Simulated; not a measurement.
**Single-point calculation of MoS2**

MoS2 (6 atoms in the cell), computed with DFT PBE, scalar-relativistic, plane waves, PAW, no spin polarisation.

The structure derives from a Materials Project entry. It belongs to a series of runs on one base structure; here: band edges sought over the zone. Figures and captions count atoms from 1; the log counts them from 0 in places.

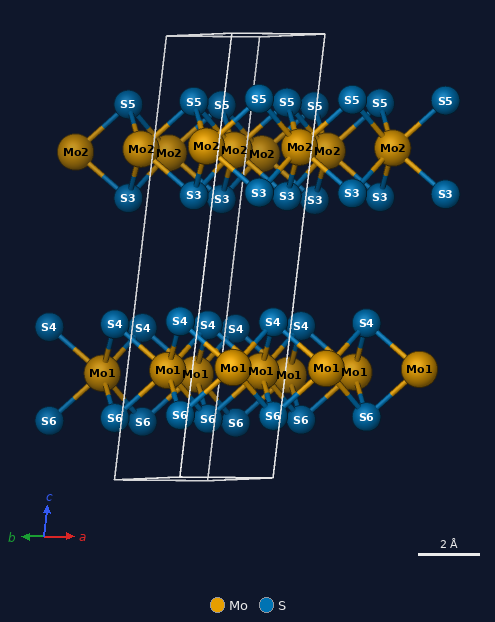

**Figure 1.** The structure (ball-and-stick view of the cell of the calculation, repeated 3 × 3 × 1, seen at an oblique angle; atoms are numbered from 1 in the order of the input). Near neighbours in the crystal (not all of them lie inside the picture): Mo has 6 S at 2.41 Å; S has 3 Mo at 2.41 Å.

### Input
```yaml
crystal:
  lattice:
    - [3.1850687718, 0.0, 0.0]
    - [-1.5925343859, 2.7583504691, 0.0]
    - [1.7769603778, 0.0, 14.8080031482]
  atoms:
    - { symbol: Mo, position: [0.6686341515, 0.3372683031, 0.25] }
    - { symbol: Mo, position: [0.3313658485, 0.6627316969, 0.75] }
    - { symbol: S, position: [0.7235386541, 0.3294134616, 0.6444873456] }
    - { symbol: S, position: [0.2764613459, 0.6705865384, 0.3555126544] }
    - { symbol: S, position: [0.6058748075, 0.3294134616, 0.8555126544] }
    - { symbol: S, position: [0.3941251925, 0.6705865384, 0.1444873456] }
basis:
  ecutwfc: 420
kpoints:
  mp_grid: { grid: [12, 12, 2] }
  band_path: { path: [VBM, CBM], npoints: 2 }
hamiltonian:
  xc: pbe
scf:
  occupations: { method: gaussian, width: 0.02 }
output:
  forces: true
  stress: true
  eigenvalues: true
checkpoint:
  read: start.run
  write: ck
  compress: false
  write_wavefunctions: false
  write_every: 100000
```

Command:
```bash
dft run input.yaml --threads 1 --pin off --max-ram 2560MiB --backend cpu --events-out ev --progress --plain --runs-dir out
```

### What the program printed
```
Engine: dft, x86_64-unknown-linux-gnu
Pseudopotentials: kind: paw
Pseudopotential: Mo, paw, valence charge 14, recommended cutoff 420 eV (normal), Mo.paw
Pseudopotential: S, paw, valence charge 6, recommended cutoff 420 eV (normal), S.paw
Functional definition: PBE
  parameter kappa = 0.804
  parameter beta = 0.06672455060314922
  exchange = pbe_x(kappa = kappa, mu = beta*pi^2/3)
  correlation = pbe_c(beta = beta)
Crystal: 6 atoms, lattice volume = 130.096 Å³
Basis set: ecut = 420 eV, 2567 PW (Γ), exchange–correlation on 48×48×200 points (8 copies of the dense FFT grid, shifted against one another)
Bands: 32, of which v1, the nominal top of the filled ones, is band 26 counted from 1 (25 counted from 0)
Symmetry: 4 space group operations
Space group: C2/c (ITA 15), of the structure as read, at distance tolerance 5.1e-5 Å
k-points: 86 of 288
Non-local potential: Mo, projectors of the file, l = 0: 3, l = 1: 2, l = 2: 2, l = 3: 1
Non-local potential: S, projectors of the file, l = 0: 2, l = 1: 2, l = 2: 2
PAW form: soft (Blöchl's): semilocal exchange-correlation on the pseudo side does not see the compensation charge
PAW one-centre angular grid: Mo, 590 points (default); XC on 64 Gauss nodes
PAW one-centre angular grid: S, 110 points (default); XC on 64 Gauss nodes
Initial density: read from a saved state, or passed on in memory by an earlier SCF of this step, an earlier step, the calling program or the single point that the run made first
Initial wavefunctions: pseudopotential atomic-orbital guess
Functional: x = pbe(κ = 0.804, μ = 0.2195149727645171), c = pbe(β = 0.06672455060314922)
iter 1 solved again at ethr=2.16e-7 eV; its pass at ethr=3.10e-3 eV (dr2=1.12e-4 eV) is discarded
SCF iter   1: F=—  HF=-13525.639785 eV  |F-HF|=—  |Δ(HF+E_count)|=         —  Δρ=2.97e-6  dr2=5.23e-8  ethr=2.16e-7  ⟨swp⟩=4.5  Hψ=22590  notcnv=0
eigensolver tolerance schedule: the retry pair's looser diagonalisation over-reported the residual by 2147.99 of it (diagonalisation noise at 0.18 of the residual, at the tolerance the schedule requests for it); recorded, not acted on — ethr = c·dr2/N_el stays at c = 1.0e-1
preconditioner: auto → Resta (q_TF=auto, 2.342 Å⁻¹)  ε∞=7.5  [insulator: Δε(μ)=1.442 eV  Ē_g=7.660 eV  σ=0.020 eV  W_gap=1.00  n_scr=24 (ndim 8)  ℏωp=19.5 eV  f_vac=0.184  D(μ)=0.00/eV (n_scr^D=0)  ε∞_Penn≈7.5]
SCF iter   2: F=—  HF=-13525.639786 eV  |F-HF|=—  |Δ(HF+E_count)|=   7.97e-7  Δρ=2.30e-6  dr2=2.46e-8  ethr=1.01e-10  ⟨swp⟩=6.9  Hψ=12071  notcnv=0
SCF iter   3: F=-13525.639786 eV  HF=-13525.639786 eV  |F-HF|=1.22e-8  |Δ(HF+E_count)|=   6.31e-9  Δρ=1.67e-6  dr2=1.62e-8  ethr=4.73e-11  ⟨swp⟩=2.6  Hψ=9259  notcnv=0
SCF 1 converged in 3 iterations: F = -13525.639786 eV  dr2 = 1.62e-8
  greatest PAW one-centre occupation: 0.998 electrons in one spin orbital (limit 2), on the Mo atom at site 1 (counted from 0), in its partial waves of l = 0
NSCF: frozen V_eff on 68 k-points
NSCF: frozen V_eff on 68 k-points
NSCF: frozen V_eff on 68 k-points
NSCF: frozen V_eff on 68 k-points
NSCF: frozen V_eff on 32 k-points
NSCF: frozen V_eff on 23 k-points
NSCF: frozen V_eff on 30 k-points
NSCF: frozen V_eff on 8 k-points
NSCF: frozen V_eff on 14 k-points
NSCF: frozen V_eff on 3 k-points
NSCF: frozen V_eff on 9 k-points
NSCF: frozen V_eff on 9 k-points
NSCF: frozen V_eff on 3 k-points
NSCF: frozen V_eff on 3 k-points
SCF converged after 3 iterations
Free energy (F): -13525.639786 eV
Harris-Foulkes:  -13525.639786 eV  (|F-HF|=1.22e-8)
Internal energy: -13525.639786 eV  (E = F + TS)
E sigma→0 (E₀):  -13525.639786 eV
Fermi energy:    8.317441 eV
--- Per-component energies (eV) ---
  E_band       = -459.216710
  E_kinetic    = 1309.825335
  E_local      = -5820.858098  (includes V_loc(G=0)·N_el)
  E_nonlocal   = 398.132969
  E_hartree    = 2384.473756
  E_xc         = -756.109245
  E_vxc        = -808.738038  (∫ρ·V_xc dr)
  E_paw        = -8802.942409  (= ΣΔE_a)
  E_vpaw       = -306.537475  (= ΣTr[D̂ρ^β])
  E_aug_tail   = 0.000083  (compensation charges beyond the density's cutoff)
  E_ewald      = -2238.162177
  E_smearing   = -0.000000  (= −TS)
  E_closure    = -0.000000  (closes the sum)
  Σ components = -13525.639786   (vs F -13525.639786, Δ=0.00e0)
--- Forces (eV/Å), atoms counted from 1 ---
  atom   1  Mo     0.00000000    -0.00006045    -0.00000000
  atom   2  Mo    -0.00000000     0.00006045     0.00000000
  atom   3  S      0.00021932    -0.00073199    -0.00120236
  atom   4  S     -0.00021932     0.00073199     0.00120236
  atom   5  S     -0.00021932    -0.00073199     0.00120236
  atom   6  S      0.00021932     0.00073199    -0.00120236
  max |Σ_I F_I| component: 1.08e-19 eV/Å
--- Stress (GPa, compression-positive) ---
        0.006704       0.000000      -0.023915
        0.000000       0.012270      -0.000000
       -0.023915      -0.000000       0.060427
  P = ⅓ Tr σ = 0.0265 GPa (0.265 kbar)
--- Band table (eV; the first three rows and the last of 86) ---
  k-point 0: bands = ["-53.4889", "-53.4889", "-27.6237", "-27.6237", "-27.4193", "-27.4192", "-27.4192", "-27.4192", "-6.7027", "-6.6825", "-5.4062", "-5.3692", "1.7056", "1.8759", "4.7750", "4.7752", "4.7753", "4.7754", "5.3354", "5.8786", "5.8787", "5.8790", "5.8798", "5.9248", "7.1965", "7.5967", "10.1366", "10.1376", "10.1379", "10.1381", "10.3826", "10.3849"]
  k-point 1: bands = ["-53.4889", "-53.4889", "-27.6237", "-27.6237", "-27.4192", "-27.4192", "-27.4192", "-27.4192", "-6.6927", "-6.6927", "-5.3876", "-5.3876", "1.7877", "1.7877", "4.7749", "4.7749", "4.7756", "4.7756", "5.6011", "5.6011", "5.8785", "5.8785", "5.8796", "5.8796", "7.4291", "7.4291", "10.1342", "10.1342", "10.1410", "10.1410", "10.3820", "10.3820"]
  k-point 2: bands = ["-53.4864", "-53.4864", "-27.6188", "-27.6188", "-27.4446", "-27.4446", "-27.4250", "-27.4250", "-6.6007", "-6.5806", "-5.3637", "-5.3280", "1.8224", "1.9919", "4.5471", "4.5488", "4.8818", "4.8819", "4.9699", "5.2556", "5.7164", "5.7168", "6.1011", "6.3765", "7.1720", "7.5077", "9.9939", "10.0208", "10.0705", "10.1689", "10.2695", "10.2718"]
  k-point 85: bands = ["-53.4519", "-53.4519", "-27.7193", "-27.7193", "-27.5744", "-27.5744", "-27.5495", "-27.5495", "-4.8677", "-4.8570", "-4.6322", "-4.6195", "2.2793", "2.3038", "2.4861", "2.4874", "3.7463", "3.8291", "4.1420", "4.1973", "4.4804", "4.4917", "5.6981", "5.8203", "6.8617", "6.8651", "9.4902", "9.5977", "10.1509", "10.2229", "10.4573", "10.5096"]
```

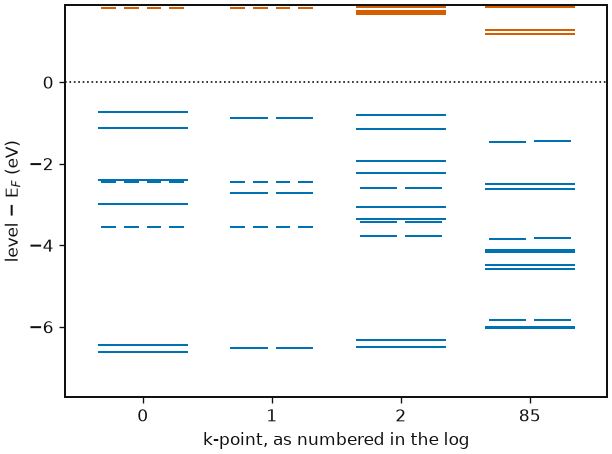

**Figure 2.** Kohn–Sham levels near the Fermi level (dotted) at the few k-points that the log prints; levels within 0.02 eV of each other stand side by side. Among these points the highest filled and lowest empty levels are 1.89 eV apart; the gap on the full mesh, 1.44 eV, has an edge at a point that isn't printed.

### Key numbers

- outcome: converged
- space group (tolerance 0.01 Å): C2/c (15)
- electrons treated: 52
- free energy: −13525.6398 eV
- Fermi energy: 8.317 eV
- gap on the k-point mesh: 1.44 eV
- gap on the band path: 1.44 eV
- pressure: 0.03 GPa
- largest force (length of the vector): 0.001 eV/Å
- hardware: 1 thread of Intel Xeon (Granite Rapids), 32 GiB of memory available, shared host
- wall time: 22 s
- peak memory: 0.6 GiB
